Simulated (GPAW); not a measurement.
The O K edge of atom 3 in CsLiMoO4 (F-43m), with 1 Mo at 1.76 Å and 1 Li at 1.87 Å (linear, site symmetry 3m), was computed in 2 ways: full core hole (charged cell) and no core hole. Program and functional: GPAW, LDA, Gaussian full width 0.9 eV up to 4 eV, rising linearly to 3.5 eV at 25 eV; cells of 7 atoms.

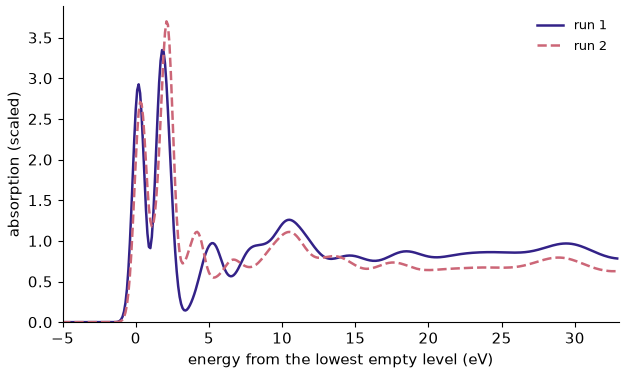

Each run is counted from its own lowest empty level or Fermi level and scaled to a mean of 1 over its first 20 eV.

Which run is which?

Run 1: full core hole (charged cell) (area from −2 to 6 eV 8.7, main maxima 0.2 eV (2.93), 1.8 eV (3.35), 5.2 eV (0.97) and 10.5 eV (1.26)). Run 2: no core hole (area from −2 to 6 eV 9.6, main maxima 0.3 eV (2.71), 2.1 eV (3.70), 4.2 eV (1.11) and 10.5 eV (1.11)). With each curve scaled to its own mean, the area from −2 to 6 eV with the hole is 8.7 against 9.6, and the centre of weight from −1 to 20 eV moves by +0.6 eV (first and strongest maxima below 20 eV: 0.3 eV (2.71), 2.1 eV (3.70) and 4.2 eV (1.11) without the hole, 0.2 eV (2.93), 1.8 eV (3.35) and 10.5 eV (1.26) with it): the weight at the onset falls, probably as the absorber's own filled states drop away from the neighbours' empty ones and mix less with them.

What the underlying runs cost (GPAW, LDA, CsLiMoO4, 7 atoms, cutoff 500 eV), all on 4 MPI ranks of Intel Xeon Platinum 8488C (Sapphire Rapids), shared host:

| run | k-mesh | spectrum's k-mesh | empty bands | core hole | wall time |
| --- | --- | --- | --- | --- | --- |
| SCF | 5×5×5 | – | – | – | 14 s |
| core-level spectrum | 5×5×5 | 5×5×5 | 96 | – | 38 s |
| core-level spectrum | 4×4×4 | 5×5×5 | 96 | FCH | 36 s |

[Hosts, paths, dates, database ids (printed as entryN), source tags and the programs' standing remarks are cut or masked in the printed files.]

[Lists of maxima count a maximum above −3 eV only where it reaches 4 % of the highest in the window and stands out from its surroundings by 2 % of it (1.5 % where it reaches 55 %); shoulders and weaker maxima are passed over, and of the rest the first, up to two pre-edge ones and the few strongest are named.]
